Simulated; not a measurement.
# ClH4N2SV: one molecule under many settings, part 2 of 2

Gaussian basis; the settings change from run to run. Earlier steps stand in the parts before.

**6. PBEsol/aug-pcseg-2**

Set apart from the defaults: a grid of angular degree 23, D3(BJ) dispersion.

Input file in.yaml:

```yaml
crystal:
  periodic: [false, false, false]
  atoms:
    - {symbol: N, position_ang: [-1.185902, 0.855176, -0.530361]}
    - {symbol: V, position_ang: [0.407848, 0.007914, -0.404447]}
    - {symbol: N, position_ang: [0.547290, -0.948072, 1.125311]}
    - {symbol: S, position_ang: [0.565182, -1.250567, -1.939851]}
    - {symbol: Cl, position_ang: [1.980400, 1.511388, -0.412834]}
    - {symbol: H, position_ang: [-1.525620, 1.465344, 0.201956]}
    - {symbol: H, position_ang: [-1.846947, 0.772885, -1.287234]}
    - {symbol: H, position_ang: [0.394671, -0.527550, 2.033004]}
    - {symbol: H, position_ang: [0.751478, -1.932817, 1.197255]}
basis:
  gaussian: {orbitals: aug-pcseg-2, final_grid: {core_spheres: 8, valence_spheres: 7, degree: 23}}
hamiltonian: {xc: {name: PBEsol}, dispersion: d3bj}
output: {forces: true}
```

Command:

```
$ dft run in.yaml --threads 4 --pin off --events-out ev --progress --plain --max-ram 10444MiB
```

Output:

```text
Functional definition: PBEsol
  name "PBEsol"
  cite "Perdew et al., Phys. Rev. Lett. 100, 136406 (2008) doi:10.1103/PhysRevLett.100.136406"
  cite "Perdew, Burke & Ernzerhof, Phys. Rev. Lett. 77, 3865 (1996) doi:10.1103/PhysRevLett.77.3865"
  parent pbesol
  exchange = pbesol_x
  correlation = pbesol_c
1745 factors; their error is unknown
mean field evaluation 1: about -51961.7929 eV, gradient 1.6e2 eV
mean field evaluation 2: about -51364.4021 eV, gradient 3.6e2 eV
mean field evaluation 4: about -51875.9508 eV, gradient 2.7e2 eV
mean field evaluation 8: about -52005.6517 eV, gradient 6.3e-2 eV
mean field -52005.60674778 eV, -1911.1707973144 hartree, gradient 1.7e-5 eV, S^2 0.000000; 0 other end points of the search recorded, 0 dependent functions left out
the calculation of the forces begins
reference -52005.60682710 eV, -1911.1708002297 hartree; 37, 37 occupied and 328, 328 virtual orbitals, 1745 factors
Total energy: -52005.72940741 eV, -1911.1753049730 hartree
Atom 0 at    -1.185902     0.855176    -0.530361 Å, force     0.123285    -0.079536    -0.007171 eV/Å
Atom 1 at     0.407848     0.007914    -0.404447 Å, force     0.259165     0.441581     0.209558 eV/Å
Atom 2 at     0.547290    -0.948072     1.125311 Å, force    -0.010427     0.058619    -0.133807 eV/Å
Atom 3 at     0.565182    -1.250567    -1.939851 Å, force     0.043564    -0.397529    -0.478694 eV/Å
Atom 4 at     1.980400     1.511388    -0.412834 Å, force     0.029656     0.016823    -0.012799 eV/Å
Atom 5 at    -1.525620     1.465344     0.201956 Å, force    -0.160200     0.287012     0.333966 eV/Å
Atom 6 at    -1.846947     0.772885    -1.287234 Å, force    -0.317450    -0.042060    -0.365745 eV/Å
Atom 7 at     0.394671    -0.527550     2.033004 Å, force    -0.065496     0.190341     0.422899 eV/Å
Atom 8 at     0.751478    -1.932817     1.197255 Å, force     0.097902    -0.475251     0.031792 eV/Å
Dipole moment:    -0.595851    -0.083506     0.533298 e Å
```

Wall time 5.5 s (4 threads of Arm Neoverse V2, shared host); peak memory 0.75 GiB.

Largest force 0.624 eV/Å, dipole 3.86 D.

**7. B97M-V/cc-pVTZ-DK**

This run has high accuracy.

in.yaml, as its differences from that of step 6:

```diff
@@ -13,4 +13,5 @@
 basis:
-  gaussian: {orbitals: aug-pcseg-2, final_grid: {core_spheres: 8, valence_spheres: 7, degree: 23}}
-hamiltonian: {xc: {name: PBEsol}, dispersion: d3bj}
+  gaussian: {orbitals: cc-pVTZ-DK}
+hamiltonian: {xc: {name: B97M-V}}
+accuracy: high
 output: {forces: true}
```

Same command.

Output:

```text
Functional definition: B97M-V
  name "B97M-V"
  cite "Mardirossian & Head-Gordon, J. Chem. Phys. 142, 074111 (2015) doi:10.1063/1.4907719"
  cite "Becke, J. Chem. Phys. 107, 8554 (1997) doi:10.1063/1.475007"
  cite "Vydrov & Van Voorhis, J. Chem. Phys. 133, 244103 (2010) doi:10.1063/1.3521275"
  # Of w^i u^j: cxij and so on, Table III.
  parameter cx00 = 1.000
  parameter cx01 = 1.308
  parameter cx02 = 1.901
  parameter cx10 = 0.416
  parameter cx11 = 3.070
  parameter css00 = 1.000
  parameter css02 = -1.855
  parameter css10 = -5.668
  parameter css32 = -20.497
  parameter css42 = -20.364
  parameter cos00 = 1.000
  parameter cos01 = 1.573
  parameter cos03 = -6.298
  parameter cos10 = 2.535
  parameter cos32 = -6.427
  parameter b = 6.0
  parameter c = 0.01
  gx(w, u) = cx00 + cx01*u + cx02*u^2 + (cx10 + cx11*u)*w
  gss(w, u) = css00 + css02*u^2 + css10*w + (css32*w^3 + css42*w^4)*u^2
  gos(w, u) = cos00 + cos01*u + cos03*u^3 + cos10*w + cos32*w^3*u^2
  exchange = spin_sum(e_x_unif_s*gx(b97_w, b97_u_x))
  correlation = spin_sum(e_c_pw_mod_same_spin*gss(b97_w, b97_u_same))
      + integral(e_c_pw_mod_opposite_spin*gos(b97_w_opposite, b97_u_opposite)) + vv10(b, c)
4476 factors; integrals over basis functions are off by at most 4.0e-9 eV
mean field evaluation 1: about -52278.5020 eV, gradient 9.6e1 eV
mean field evaluation 2: about -52136.9163 eV, gradient 2.2e2 eV
mean field evaluation 4: about -52273.7796 eV, gradient 1.3e2 eV
mean field evaluation 8: about -52297.3778 eV, gradient 2.3e-1 eV
mean field evaluation 16: about -52297.3779 eV, gradient 2.2e-8 eV
mean field -52297.37789140 eV, -1921.8931890730 hartree, gradient 2.2e-8 eV, S^2 0.000000; 0 other end points of the search recorded, 0 dependent functions left out
the calculation of the forces begins
reference -52297.37790238 eV, -1921.8931894764 hartree; 37, 37 occupied and 215, 215 virtual orbitals, 4476 factors
Total energy: -52297.37790238 eV, -1921.8931894764 hartree
Relativity: scalar
Atom 0 at    -1.185902     0.855176    -0.530361 Å, force    -0.379615     0.227447    -0.024997 eV/Å
Atom 1 at     0.407848     0.007914    -0.404447 Å, force     0.082860     0.238151     0.172711 eV/Å
Atom 2 at     0.547290    -0.948072     1.125311 Å, force     0.047976    -0.216809     0.383796 eV/Å
Atom 3 at     0.565182    -1.250567    -1.939851 Å, force     0.054576    -0.405809    -0.499231 eV/Å
Atom 4 at     1.980400     1.511388    -0.412834 Å, force     0.144040     0.151238     0.013891 eV/Å
Atom 5 at    -1.525620     1.465344     0.201956 Å, force    -0.011294    -0.099186    -0.175999 eV/Å
Atom 6 at    -1.846947     0.772885    -1.287234 Å, force     0.076414     0.060746     0.191171 eV/Å
Atom 7 at     0.394671    -0.527550     2.033004 Å, force     0.038666    -0.152695    -0.127312 eV/Å
Atom 8 at     0.751478    -1.932817     1.197255 Å, force    -0.053623     0.196916     0.065969 eV/Å
Dipole moment:    -0.610247    -0.075062     0.557564 e Å
```

It took 82 s on 4 threads of Arm Neoverse V2, shared host; peak memory 2.3 GiB.

Largest force 0.646 eV/Å, dipole 3.99 D.

**8. revPBE/def2-SVP**

Options: charge -1, multiplicity 2, restricted open-shell orbitals, a point charge of 2.00 e beside it.

in.yaml, as its differences from that of step 7:

```diff
@@ -13,5 +13,5 @@
 basis:
-  gaussian: {orbitals: cc-pVTZ-DK}
-hamiltonian: {xc: {name: B97M-V}}
-accuracy: high
-output: {forces: true}
+  gaussian: {orbitals: def2-SVP, point_charges: [{charge: 2.00, position_ang: [6.585, -0.691, -0.584]}]}
+total_charge: -1
+magnetization: {spin_polarized: false, initial_magnetization: 1}
+hamiltonian: {xc: {name: revPBE}}
```

Same command.

Output:

```text
Functional definition: revPBE
  name "revPBE"
  cite "Zhang & Yang, Phys. Rev. Lett. 80, 890 (1998) doi:10.1103/PhysRevLett.80.890"
  cite "Perdew, Burke & Ernzerhof, Phys. Rev. Lett. 77, 3865 (1996) doi:10.1103/PhysRevLett.77.3865"
  parameter kappa = 1.245
  parameter beta = 0.06672455060314922
  exchange = pbe_x(kappa = kappa, mu = beta*pi^2/3)
  correlation = pbe_c(beta = beta)
1358 factors; their error is unknown
mean field evaluation 1: about -52071.4421 eV, gradient 6.6e1 eV
mean field evaluation 2: about -51939.0332 eV, gradient 2.6e2 eV
mean field evaluation 4: about -52006.6891 eV, gradient 2.0e2 eV
mean field evaluation 8: about -52080.2975 eV, gradient 2.9e-1 eV
mean field evaluation 16: about -52080.2345 eV, gradient 1.2e-4 eV
mean field evaluation 32: about -51936.9932 eV, gradient 1.1e2 eV
mean field evaluation 64: about -52079.1945 eV, gradient 2.8e0 eV
mean field evaluation 96: about -52080.2990 eV, gradient 5.7e-2 eV
mean field -52080.23453585 eV, -1913.9133179415 hartree, gradient 2.6e-6 eV, S^2 0.750000; 12 other end points of the search recorded, 0 dependent functions left out
reference -52080.23464443 eV, -1913.9133219318 hartree; 38, 37 occupied and 77, 78 virtual orbitals, 1358 factors
Total energy: -52080.23464443 eV, -1913.9133219318 hartree
```

Wall time 10 s (4 threads of Arm Neoverse V2, shared host); peak memory 0.34 GiB.

**9. revPBE0/def2-TZVP**

Set apart from the defaults: multiplicity 3, restricted open-shell orbitals, high accuracy.

in.yaml, as its differences from that of step 8:

```diff
@@ -13,5 +13,6 @@
 basis:
-  gaussian: {orbitals: def2-SVP, point_charges: [{charge: 2.00, position_ang: [6.585, -0.691, -0.584]}]}
-total_charge: -1
-magnetization: {spin_polarized: false, initial_magnetization: 1}
-hamiltonian: {xc: {name: revPBE}}
+  gaussian: {orbitals: def2-TZVP}
+magnetization: {spin_polarized: false, initial_magnetization: 2}
+hamiltonian: {xc: {name: revPBE0}}
+accuracy: high
+output: {forces: true}
```

The command is unchanged.

Output:

```text
Functional definition: revPBE0
  name "revPBE0"
  cite "Zhang & Yang, Phys. Rev. Lett. 80, 890 (1998) doi:10.1103/PhysRevLett.80.890"
  cite "Adamo & Barone, J. Chem. Phys. 110, 6158 (1999) doi:10.1063/1.478522"
  cite "Perdew, Burke & Ernzerhof, Phys. Rev. Lett. 77, 3865 (1996) doi:10.1103/PhysRevLett.77.3865"
  parameter a = 0.25
  parameter kappa = 1.245
  parameter beta = 0.06672455060314922
  exchange = (1 - a)*pbe_x(kappa = kappa, mu = beta*pi^2/3) + a*exact_x
  correlation = pbe_c(beta = beta)
3651 factors; integrals over basis functions are off by at most 5.0e-9 eV
mean field evaluation 1: about -52068.1239 eV, gradient 9.1e1 eV
mean field evaluation 2: about -52068.2337 eV, gradient 9.1e1 eV
mean field evaluation 4: about -52047.7555 eV, gradient 1.6e2 eV
mean field evaluation 8: about -52083.4640 eV, gradient 2.4e1 eV
mean field evaluation 16: about -52085.6039 eV, gradient 3.9e-1 eV
mean field evaluation 32: about -52085.8114 eV, gradient 2.5e-2 eV
mean field evaluation 64: about -51965.8288 eV, gradient 1.6e2 eV
mean field evaluation 96: about -52069.8473 eV, gradient 5.5e1 eV
mean field evaluation 128: about -52075.2843 eV, gradient 5.1e0 eV
mean field evaluation 160: about -52085.8098 eV, gradient 4.2e-2 eV
mean field -52085.81174093 eV, -1914.1182764480 hartree, gradient 5.0e-8 eV, S^2 2.000000; 8 other end points of the search recorded, 0 dependent functions left out
the calculation of the forces begins
reference -52085.81174495 eV, -1914.1182765957 hartree; 38, 36 occupied and 167, 169 virtual orbitals, 3651 factors
Total energy: -52085.81174495 eV, -1914.1182765957 hartree
Atom 0 at    -1.185902     0.855176    -0.530361 Å, force    -0.667473     0.099237    -0.282913 eV/Å
Atom 1 at     0.407848     0.007914    -0.404447 Å, force    -0.213364     4.054529     4.653211 eV/Å
Atom 2 at     0.547290    -0.948072     1.125311 Å, force     0.027650    -0.612567     0.373133 eV/Å
Atom 3 at     0.565182    -1.250567    -1.939851 Å, force     0.331935    -3.770962    -4.456261 eV/Å
Atom 4 at     1.980400     1.511388    -0.412834 Å, force     0.558098     0.205924    -0.356466 eV/Å
Atom 5 at    -1.525620     1.465344     0.201956 Å, force    -0.157343    -0.173955     0.057008 eV/Å
Atom 6 at    -1.846947     0.772885    -1.287234 Å, force     0.030050     0.299858    -0.126500 eV/Å
Atom 7 at     0.394671    -0.527550     2.033004 Å, force    -0.208349    -0.119535     0.008782 eV/Å
Atom 8 at     0.751478    -1.932817     1.197255 Å, force     0.298796     0.017471     0.130007 eV/Å
Dipole moment:    -0.541028    -0.208096     0.340263 e Å
```

Run time: 1.7 min. Hardware: 4 threads of Arm Neoverse V2, shared host; peak memory 1.6 GiB.

Largest force 6.176 eV/Å, dipole 3.23 D.

**10. The runs in one table**

| level | charge | multiplicity | geometry | functions | energy (eV) | time |
| --- | --- | --- | --- | --- | --- | --- |
| RPBE/6-31G* | 0 | 1 | relaxed | 112 | -52088.914 | 6 s |
| wB97/6-31G | 0 | 1 | relaxed | 81 | -52088.974 | 15 s |
| PBE0-DH/def2-SVPD | 0 | 1 | relaxed | 160 | -52062.389 | 8 s |
| B97M-V/ANO-RCC-VTZP | 0 | 3 | shaken | 243 | -52004.522 | 7.5 min |
| PBEsol/aug-pcseg-2 | 0 | 1 | relaxed | 365 | -52005.729 | 5.5 s |
| B97M-V/cc-pVTZ-DK | 0 | 1 | relaxed | 252 | -52297.378 | 82 s |
| revPBE/def2-SVP | -1 | 2 | relaxed, point charge | 115 | -52080.235 | 10 s |
| revPBE0/def2-TZVP | 0 | 3 | relaxed | 205 | -52085.812 | 1.7 min |

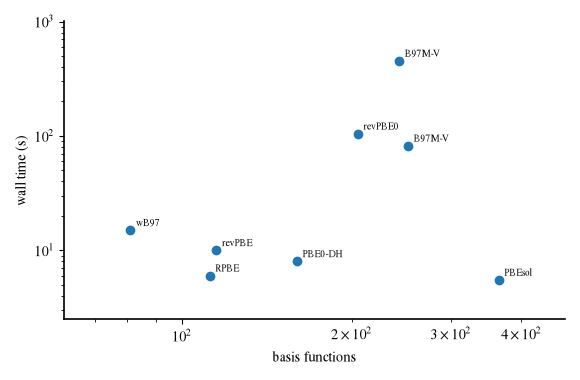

Wall time against the number of basis functions (shared host).

**11. What came out**

What follows sums up all 2 parts.

| quantity | value |
| --- | --- |
| runs | 8 |
| quickest | PBEsol/aug-pcseg-2, 5.5 s |
| slowest | B97M-V/ANO-RCC-VTZP, 7.5 min |
| spread of total energies, same state and geometry | 291.6 eV |
| dipole, same state and geometry | 3.86 to 5.22 D |

What this shows: B97M-V/ANO-RCC-VTZP took 82 times as long as PBEsol/aug-pcseg-2. The jobs differ in tasks and options as well as level. Total energies at one charge and spin differ by 292 eV between levels, so only differences within one level mean anything. Some of these runs are scalar-relativistic and others not, which shifts the totals of all-electron atoms past neon by eV; core potentials, where a basis has them, take the core out of the total altogether. At the PBE0-D4/def2-TZVP geometry and in the same state, runs without warnings or point charges leave forces up to 1.17 eV/Å (RPBE/6-31G*). At that geometry and state the dipole changes by 35 % between the lowest and highest value.
